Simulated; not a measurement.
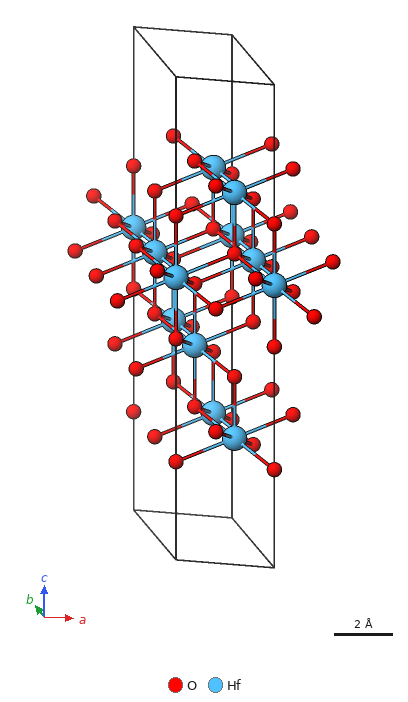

Fig. 1: The input geometry (ball-and-stick view of the 1 × 2 repeat of the cell, with the vacuum cut short, seen slightly off an axis; bonded neighbours outside the cell are drawn too). Near neighbours in the crystal (not all of them lie inside the picture): O has 3 Hf at 2.19 Å; Hf has 7 O at 2.19 Å; O has 4 Hf at 2.19 Å; Hf has 8 O at 2.19 Å.

## Single-point calculation, with input and output: HfO₂

- system: HfO₂ (slab, 12 atoms in the cell)
- method: DFT, r2SCAN, dispersion d4, plane waves, PAW, no spin polarisation

The structure derives from an entry of the Crystallography Open Database. Figures and captions count atoms from 1; the log counts them from 0 in places.

Input:
```yaml
crystal:
  lattice:
    - [3.5767737679, 0.0, 0.0]
    - [-1.7883868839, 3.0975769466, 0.0]
    - [0.0, 0.0, 25.2214824327]
  atoms:
    - { symbol: O, position: [0.0, 0.0, 0.2973655502] }
    - { symbol: Hf, position: [0.6666666667, 0.3333333333, 0.3263133287] }
    - { symbol: O, position: [0.3333333333, 0.6666666667, 0.3552611073] }
    - { symbol: O, position: [0.6666666667, 0.3333333333, 0.4131566644] }
    - { symbol: Hf, position: [0.3333333333, 0.6666666667, 0.4421044429] }
    - { symbol: O, position: [0.0, 0.0, 0.4710522215] }
    - { symbol: O, position: [0.3333333333, 0.6666666667, 0.5289477785] }
    - { symbol: Hf, position: [0.0, 0.0, 0.5578955571] }
    - { symbol: O, position: [0.6666666667, 0.3333333333, 0.5868433356] }
    - { symbol: O, position: [0.0, 0.0, 0.6447388927] }
    - { symbol: Hf, position: [0.6666666667, 0.3333333333, 0.6736866713] }
    - { symbol: O, position: [0.3333333333, 0.6666666667, 0.7026344498] }
basis:
  ecutwfc: 500
kpoints:
  mp_grid: { grid: [9, 9, 1], shift: [0.5, 0.5, 0.0] }
hamiltonian:
  xc: r2scan
  dispersion: d4
scf:
  occupations: { method: gaussian, width: 0.05 }
output:
  forces: true
  eigenvalues: true
  stress: true
efield:
  axis: 3
  dipole_correction: true
  ramp_width: 0.04
```

Run on 1 thread of AMD EPYC (Zen 3), 32 GiB of memory available, shared host.

Launch command:
```bash
dft run input.yaml --threads 1 --pin off --max-ram 2560MiB --backend cpu --events-out ev --progress --plain --runs-dir out
```

The program's output:
```
Warning: crystal.symmetry: narrowed to the stabiliser of the k-point mesh — unitary ops 6 → 2; excluded 4 operations that carry a point of the 9×9×1 mesh (shift [0.5, 0.5, 0]) off the mesh (the run samples exactly the mesh kpoints.mp_grid names, as under crystal.symmetry.detect: false, and its converged state has the mesh's symmetry, not the crystal's; ε∞, the Born charges and the force constants of a linear response (`dielectric:` by the response, `phonons.method: dfpt`) are averaged over those of the crystal's operations that the state keeps within a tolerance, where `mesh_tensors`, `unaveraged_element` or `gamma_mean_max_change_ev_ang2` stands beside them; a row that `dielectric.field_direction` solves alone is averaged likewise, with nothing beside; a Γ-centred mesh of equal divisions is mapped onto itself by every operation and keeps the whole group, as does a half-shifted one under kpoints.further_shifts: images)
Engine: dft, x86_64-unknown-linux-gnu
Pseudopotentials: kind: paw
Pseudopotential: O, paw, valence charge 6, recommended cutoff 500 eV (meta_gga), O.paw
Pseudopotential: Hf, paw, valence charge 26, recommended cutoff 500 eV (meta_gga), Hf.paw
Functional definition: r2SCAN
  parameter k0 = 0.174
  parameter k1 = 0.065
  parameter a1 = 4.9479
  exchange = r2scan_x(k0 = k0, k1 = k1, a1 = a1)
  correlation = r2scan_c
Crystal: 12 atoms, lattice volume = 279.437 Å³
Basis set: ecut = 500 eV, 7195 PW (Γ), exchange–correlation on 108×108×768 points (64 copies of the dense FFT grid, shifted against one another)
Bands: 92, of which v1, the nominal top of the filled ones, is band 76 counted from 1 (75 counted from 0)
Symmetry: 2 space group operations
k-points: 25 of 81 (time reversal used)
Non-local potential: O, projectors of the file, l = 0: 2, l = 1: 2, l = 2: 1
Non-local potential: Hf, projectors of the file, l = 0: 3, l = 1: 2, l = 2: 2, l = 3: 3
PAW form: soft (Blöchl's): semilocal exchange-correlation on the pseudo side does not see the compensation charge
PAW frozen core: O, regenerated for the run's functional (the file was generated under x = pbe(κ = 0.804, μ = 0.2195149727645171), c = pbe(β = 0.06672455060314922))
PAW frozen core: Hf, regenerated for the run's functional (the file was generated under x = pbe(κ = 0.804, μ = 0.2195149727645171), c = pbe(β = 0.06672455060314922))
PAW one-centre angular grid: O, 302 points (default); XC on 160 Gauss nodes
PAW one-centre angular grid: Hf, 974 points (default); XC on 160 Gauss nodes
Initial density: superposition of atomic densities (neutral atoms: chi_scale 0, normalization atom), corrected by the library's trained network
Initial wavefunctions: pseudopotential atomic-orbital guess
Functional: x = r2scan, c = r2scan; τ floored in thin density (d = 2e-4 eV/Å³)
SCF iter   1: F=—  HF=-67503.677368 eV  |F-HF|=—  |Δ(HF+E_count)|=         —  Δρ=8.78e-3  dr2=2.15e-1  dr2_τ=8.84e-1  ethr=1.77e-3  p=0.000 e·Å  D=1.40e-13 V/Å  ΔV_dip=-0.00 eV  dr2_dipole=1.11e-8  V_vac-E_F(+/−)=4.43/4.43 eV  ⟨swp⟩=7.4  Hψ=9138  notcnv=0  defer=17
efield: sawtooth ramp at fractional position 0.9800 (placed from the atoms, in the widest stretch of the axis that holds none; the zero of the levels goes with the place), width 0.0400; the density the first Hamiltonian is built on has a dipole p = 0.000 e·Å; the dipole correction subtracts the counter field D = 1.40e-13 V/Å, which shifts the + side's vacuum level by -0.00 eV against the − side's; the planar-averaged density in the ramp window peaks in size at 4.8e-5 e/Å³
preconditioner: auto → Resta (q_TF=auto, 2.465 Å⁻¹)  ε∞=3.0  [insulator: Δε(μ)=4.779 eV  Ē_g=18.833 eV  σ=0.050 eV  W_gap=1.00  n_scr=84 (ndim 8)  ℏωp=26.7 eV  f_vac=0.515  D(μ)=0.00/eV (n_scr^D=0)  ε∞_Penn≈3.0  vacuum switching on, ρ_ref=2.6e-2 e/Å³]
SCF iter   2: F=—  HF=-67503.889800 eV  |F-HF|=—  |Δ(HF+E_count)|=   2.12e-1  Δρ=4.18e-3  dr2=2.47e-2  dr2_τ=9.24e-3  ethr=1.42e-4  p=0.000 e·Å  D=2.08e-5 V/Å  ΔV_dip=-0.00 eV  dr2_dipole=8.03e-9  V_vac-E_F(+/−)=4.38/4.39 eV  ⟨swp⟩=2.0  Hψ=4707  notcnv=0  defer=243
SCF iter   3: F=—  HF=-67503.892803 eV  |F-HF|=—  |Δ(HF+E_count)|=   3.00e-3  Δρ=2.23e-3  dr2=6.41e-3  dr2_τ=1.19e-3  ethr=1.63e-5  p=0.000 e·Å  D=2.27e-6 V/Å  ΔV_dip=-0.00 eV  dr2_dipole=1.07e-10  V_vac-E_F(+/−)=4.40/4.40 eV  ⟨swp⟩=2.0  Hψ=3490  notcnv=0  defer=243
SCF iter   4: F=—  HF=-67503.894427 eV  |F-HF|=—  |Δ(HF+E_count)|=   1.62e-3  Δρ=6.97e-4  dr2=1.25e-3  dr2_τ=2.56e-4  ethr=4.22e-6  p=-0.000 e·Å  D=-1.60e-6 V/Å  ΔV_dip=0.00 eV  dr2_dipole=3.76e-11  V_vac-E_F(+/−)=4.43/4.43 eV  ⟨swp⟩=2.6  Hψ=4370  notcnv=0  defer=243
SCF iter   5: F=—  HF=-67503.894220 eV  |F-HF|=—  |Δ(HF+E_count)|=   2.08e-4  Δρ=1.45e-4  dr2=3.23e-5  dr2_τ=6.25e-6  ethr=8.24e-7  p=-0.000 e·Å  D=-3.31e-7 V/Å  ΔV_dip=0.00 eV  dr2_dipole=3.57e-13  V_vac-E_F(+/−)=4.42/4.42 eV  ⟨swp⟩=2.0  Hψ=3632  notcnv=0  defer=243
SCF iter   6: F=—  HF=-67503.894565 eV  |F-HF|=—  |Δ(HF+E_count)|=   3.45e-4  Δρ=5.68e-5  dr2=7.88e-6  dr2_τ=9.33e-7  ethr=2.13e-8  p=-0.000 e·Å  D=-5.00e-7 V/Å  ΔV_dip=0.00 eV  dr2_dipole=3.20e-12  V_vac-E_F(+/−)=4.41/4.41 eV  ⟨swp⟩=2.8  Hψ=4285  notcnv=0  defer=243
SCF iter   7: F=—  HF=-67503.894563 eV  |F-HF|=—  |Δ(HF+E_count)|=   1.50e-6  Δρ=2.43e-5  dr2=1.42e-6  dr2_τ=1.36e-7  ethr=5.19e-9  p=-0.000 e·Å  D=-1.49e-7 V/Å  ΔV_dip=0.00 eV  dr2_dipole=2.54e-13  V_vac-E_F(+/−)=4.41/4.41 eV  ⟨swp⟩=2.1  Hψ=3973  notcnv=0  defer=243
SCF iter   8: F=—  HF=-67503.894563 eV  |F-HF|=—  |Δ(HF+E_count)|=   1.48e-7  Δρ=8.87e-6  dr2=2.09e-7  dr2_τ=1.62e-8  ethr=9.37e-10  p=-0.000 e·Å  D=-3.99e-8 V/Å  ΔV_dip=0.00 eV  dr2_dipole=2.82e-15  V_vac-E_F(+/−)=4.41/4.41 eV  ⟨swp⟩=2.1  Hψ=3575  notcnv=0  defer=243
SCF iter   9: F=-67503.894563 eV  HF=-67503.894563 eV  |F-HF|=4.86e-9  |Δ(HF+E_count)|=   4.71e-9  Δρ=3.38e-6  dr2=2.95e-8  dr2_τ=2.88e-9  ethr=6.58e-11  p=-0.000 e·Å  D=-4.73e-9 V/Å  ΔV_dip=0.00 eV  dr2_dipole=9.49e-16  V_vac-E_F(+/−)=4.41/4.41 eV  ⟨swp⟩=14.0  Hψ=11952  notcnv=0
SCF 1 converged in 9 iterations: F = -67503.894563 eV  dr2 = 2.95e-8
  greatest PAW one-centre occupation: 0.999 electrons in one spin orbital (limit 2), on the Hf atom at site 7 (counted from 0), in its partial waves of l = 3
SCF converged after 9 iterations
Free energy (F): -67503.894563 eV
Harris-Foulkes:  -67503.894563 eV  (|F-HF|=4.86e-9)
Internal energy: -67503.894563 eV  (E = F + TS)
E sigma→0 (E₀):  -67503.894563 eV
Fermi energy:    5.956379 eV
Dipole field:    D = -0.000000 V/Å  (p = -0.000000 e·Å, saw-weighted, corrected)
Work function:   Φ+ = 4.4102 eV   Φ− = 4.4102 eV
Levels:          The Fermi level and band energies are counted from a zero that moves with the ramp; work functions are not
--- Per-component energies (eV) ---
  E_band       = -1696.554299
  E_kinetic    = 3087.735734
  E_local      = -258918.534009  (includes V_loc(G=0)·N_el)
  E_nonlocal   = -4611.636053
  E_hartree    = 127621.998385
  E_xc         = -1720.243485
  E_vxc        = -2016.577009  (∫ρ·V_xc dr)
  E_paw        = -29082.031369  (= ΣΔE_a)
  E_vpaw       = 5407.506757  (= ΣTr[D̂ρ^β])
  E_aug_tail   = 0.008492  (compensation charges beyond the density's cutoff)
  E_vtau       = 110.941593  (kinetic-family band-sum trace: ∫τ·v_τ [+ j·A + Jᵃ·Aᵃ] dr)
  E_efield     = 0.000000  (sawtooth field / dipole correction)
  E_vefield    = 0.000000  (∫n·V_field dr)
  E_ewald      = 96118.502325
  E_disp       = -0.725146  (pairwise vdW)
  E_core_change = 1.030560  (= ΣΔE_core)
  E_smearing   = -0.000000  (= −TS)
  E_closure    = -0.000000  (closes the sum)
  Σ components = -67503.894563   (vs F -67503.894563, Δ=0.00e0)
--- Forces (eV/Å), atoms counted from 1 ---
  atom   1  O      0.00000037    -0.00000021    -0.63095528
  atom   2  Hf    -0.00000066     0.00000038     1.02361915
  atom   3  O      0.00000127    -0.00000073     0.37076657
  atom   4  O     -0.00000112     0.00000065    -0.43923359
  atom   5  Hf    -0.00000002     0.00000001    -0.28899336
  atom   6  O      0.00000087    -0.00000050    -0.02242327
  atom   7  O     -0.00000086     0.00000050     0.02242385
  atom   8  Hf     0.00000005    -0.00000003     0.28899233
  atom   9  O      0.00000110    -0.00000064     0.43923355
  atom  10  O     -0.00000129     0.00000074    -0.37076681
  atom  11  Hf     0.00000058    -0.00000033    -1.02361871
  atom  12  O     -0.00000039     0.00000023     0.63095517
  max |Σ_I F_I| component: 4.03e-7 eV/Å
--- Stress (GPa, compression-positive) ---
       -5.087047       0.000024      -0.000003
        0.000024      -5.087019       0.000002
       -0.000004       0.000002      -1.394328
  P = ⅓ Tr σ = -3.8561 GPa (-38.561 kbar)
--- Band table (eV; the first three rows and the last of 25) ---
  k-point 0: bands = ["-58.8800", "-58.8776", "-58.8727", "-58.8677", "-27.1569", "-27.0831", "-26.9413", "-26.8084", "-26.7826", "-26.7820", "-26.7728", "-26.7537", "-26.6820", "-26.6776", "-26.6554", "-26.6551", "-15.7829", "-15.2596", "-14.6395", "-14.5856", "-13.8104", "-13.5429", "-12.9238", "-12.9100", "-7.2742", "-7.2737", "-7.2646", "-7.2641", "-7.2639", "-7.2633", "-7.2499", "-7.2491", "-7.2487", "-7.2479", "-7.2388", "-7.2385", "-7.2382", "-7.2320", "-7.2312", "-7.2192", "-7.1976", "-7.1971", "-7.1873", "-7.1864", "-7.1851", "-7.1837", "-7.1678", "-7.1581", "-7.1581", "-7.1319", "-7.0867", "-7.0388", "-1.5673", "-1.4711", "-1.4238", "-1.1060", "-1.0755", "-0.7571", "-0.5704", "-0.5119", "-0.4320", "-0.0858", "0.5041", "0.8107", "1.1698", "1.7748", "1.8868", "2.2317", "2.2510", "2.4280", "2.6518", "2.7486", "3.0382", "3.1139", "3.1726", "3.2357", "8.4036", "8.4040", "8.6539", "8.6921", "8.8437", "8.8687", "8.9888", "9.0581", "9.2046", "9.2644", "10.5905", "10.9646", "11.2207", "11.5915", "11.6164", "12.0046"]
  k-point 1: bands = ["-58.8766", "-58.8748", "-58.8703", "-58.8658", "-27.1244", "-27.0779", "-26.9788", "-26.8875", "-26.8393", "-26.8224", "-26.8003", "-26.7719", "-26.7666", "-26.7369", "-26.6729", "-26.6725", "-15.4593", "-14.9829", "-14.4067", "-14.3595", "-13.9207", "-13.6955", "-13.0642", "-13.0610", "-7.2742", "-7.2736", "-7.2631", "-7.2627", "-7.2622", "-7.2619", "-7.2461", "-7.2459", "-7.2450", "-7.2443", "-7.2351", "-7.2347", "-7.2314", "-7.2284", "-7.2246", "-7.2161", "-7.2008", "-7.1999", "-7.1950", "-7.1935", "-7.1916", "-7.1847", "-7.1826", "-7.1664", "-7.1663", "-7.1548", "-7.1247", "-7.0942", "-1.3449", "-1.3360", "-1.1841", "-1.1274", "-0.8346", "-0.4952", "-0.4650", "-0.1833", "-0.1307", "0.0743", "0.2914", "0.5539", "1.1258", "1.4312", "1.5969", "1.9634", "2.3138", "2.3920", "2.7615", "2.8574", "2.9472", "3.0502", "3.1142", "3.1793", "8.5884", "8.6589", "8.6718", "8.8825", "8.9125", "8.9923", "9.1753", "9.3414", "9.5411", "9.5683", "11.0290", "11.1975", "11.6017", "11.8315", "11.8779", "12.2277"]
  k-point 2: bands = ["-58.8721", "-58.8710", "-58.8673", "-58.8636", "-27.1258", "-27.0736", "-27.0630", "-26.9519", "-26.9236", "-26.9004", "-26.8393", "-26.8221", "-26.7927", "-26.7732", "-26.6954", "-26.6951", "-15.0338", "-14.6476", "-14.2464", "-14.1516", "-13.9552", "-13.8279", "-13.1747", "-13.1719", "-7.2768", "-7.2765", "-7.2655", "-7.2654", "-7.2617", "-7.2616", "-7.2399", "-7.2392", "-7.2349", "-7.2334", "-7.2317", "-7.2290", "-7.2250", "-7.2234", "-7.2170", "-7.2099", "-7.2080", "-7.2048", "-7.2032", "-7.1993", "-7.1964", "-7.1911", "-7.1856", "-7.1776", "-7.1758", "-7.1753", "-7.1605", "-7.1481", "-1.7977", "-1.2348", "-1.0398", "-0.8533", "-0.6251", "-0.5462", "-0.5146", "0.0625", "0.1701", "0.3894", "0.6790", "0.7454", "1.1164", "1.3563", "1.4001", "2.0280", "2.2295", "2.3711", "2.6922", "2.7213", "2.8878", "2.9373", "3.2224", "3.3468", "8.5339", "8.7161", "8.8730", "8.9375", "8.9970", "9.1917", "9.4256", "9.5657", "9.7088", "9.7460", "11.4005", "11.5469", "11.7032", "11.9466", "12.0774", "12.3747"]
  k-point 24: bands = ["-58.8676", "-58.8673", "-58.8643", "-58.8621", "-27.2065", "-27.1850", "-27.0583", "-27.0460", "-26.9423", "-26.9405", "-26.8529", "-26.8456", "-26.8083", "-26.8049", "-26.7107", "-26.7096", "-14.7425", "-14.4475", "-14.1594", "-14.0754", "-13.9537", "-13.8412", "-13.1046", "-13.1032", "-7.2825", "-7.2823", "-7.2684", "-7.2680", "-7.2631", "-7.2630", "-7.2352", "-7.2352", "-7.2340", "-7.2305", "-7.2290", "-7.2273", "-7.2224", "-7.2191", "-7.2155", "-7.2133", "-7.2081", "-7.2069", "-7.2035", "-7.1997", "-7.1992", "-7.1876", "-7.1832", "-7.1830", "-7.1814", "-7.1806", "-7.1747", "-7.1701", "-2.5747", "-1.7218", "-0.8209", "-0.6317", "-0.5756", "-0.2187", "-0.1101", "-0.0927", "0.0362", "0.4767", "1.1901", "1.5936", "1.6865", "1.6872", "1.8825", "1.9209", "2.0849", "2.1438", "2.1548", "2.5003", "2.6260", "2.9363", "3.4142", "3.6638", "8.2489", "8.7130", "8.8092", "8.8122", "8.9825", "9.2769", "9.5536", "9.7265", "9.8874", "9.8943", "11.3043", "11.3713", "11.5980", "11.6212", "12.4685", "12.6096"]
```

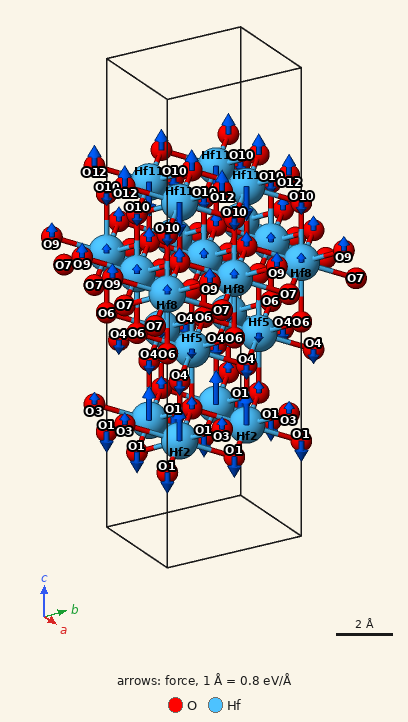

Fig. 2: Forces on the atoms as blue arrows (ball-and-stick view of the 2 × 2 repeat of the cell, with the vacuum cut short, seen slightly off an axis; bonded neighbours outside the cell are drawn too; atoms are numbered from 1 in the order of the input); the smallest are left out. The largest act on Hf2, Hf11 (1.02 eV/Å); O1, O12 (0.63 eV/Å); O4, O9 (0.44 eV/Å); O3, O10 (0.37 eV/Å). The geometry is not a stationary point of this energy.

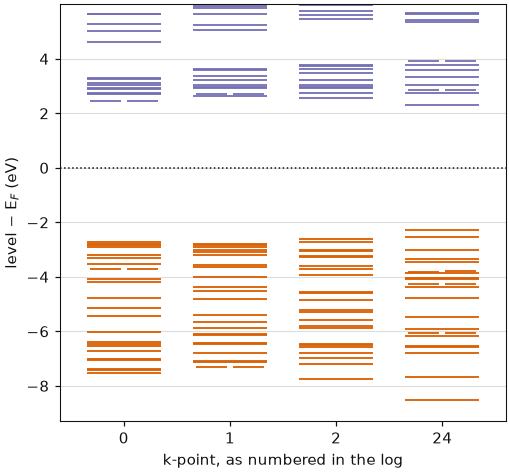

Fig. 3: Kohn–Sham levels near the Fermi level (dotted) at the few k-points that the log prints; levels within 0.02 eV of each other stand side by side. Among these points the highest filled and lowest empty levels are 4.59 eV apart, which is the gap on the mesh.

Summary:

| quantity | value |
| --- | --- |
| outcome | converged |
| electrons treated | 152 |
| free energy | −67503.8946 eV |
| Fermi energy | 5.956 eV |
| gap on the k-point mesh | 4.59 eV |
| largest force (length of the vector) | 1.024 eV/Å |
| wall time | 2.9 min |
| peak memory | 1.3 GiB |

Remarks:

Settings chosen away from the usual ones: hamiltonian.dispersion set to d4; kpoints.mp_grid.shift set to [0.5, 0.5, 0.0]. The program warns: the k-point mesh lowers the symmetry that the run can use. Spin–orbit coupling is left out, which matters for Hf.
